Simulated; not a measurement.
# C vacancy in MgAl₂C₂: how the atoms around it move

A C vacancy in MgAl₂C₂, a crystal with space group P3̄m1: neutral, in a supercell of 89 atoms whose total spin moment was set to 2 μB. The atoms were relaxed with PBEsol.

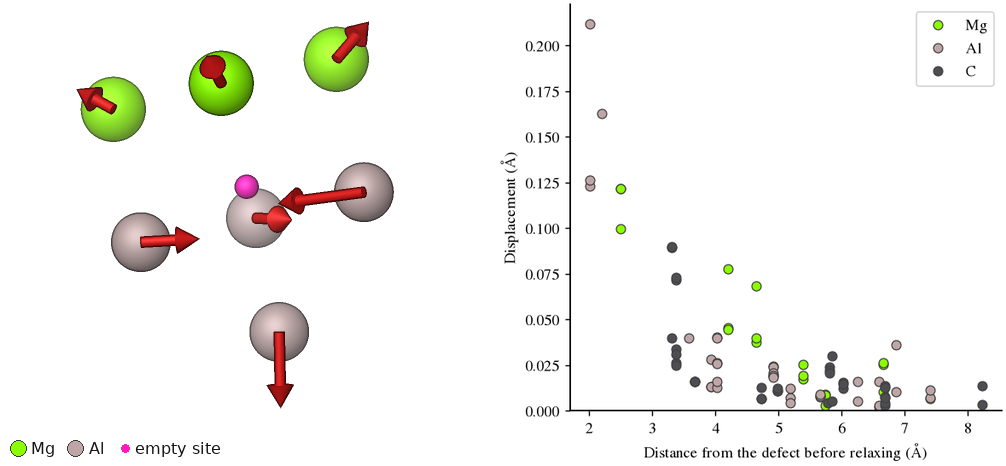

Left: the surroundings of the defect before relaxing, with arrows 7 times as long as the displacements. Right: how far each atom moves.

The nearest neighbours of the empty site are four Al. Some of them move toward it and others away: Al from 2.00–2.20 Å to 1.79–2.36 Å. The largest displacement is 0.21 Å; beyond 5.1 Å, half the shortest distance between a defect and its periodic image, no atom moves by more than 0.04 Å.

Measured cost: 4.6 min on 4 threads of Arm Neoverse V1, shared host (relaxation of atoms, PBEsol, spin-polarised, Mg18Al36C35, 89 atoms, k-mesh 1×1×1, cutoff 420 eV).
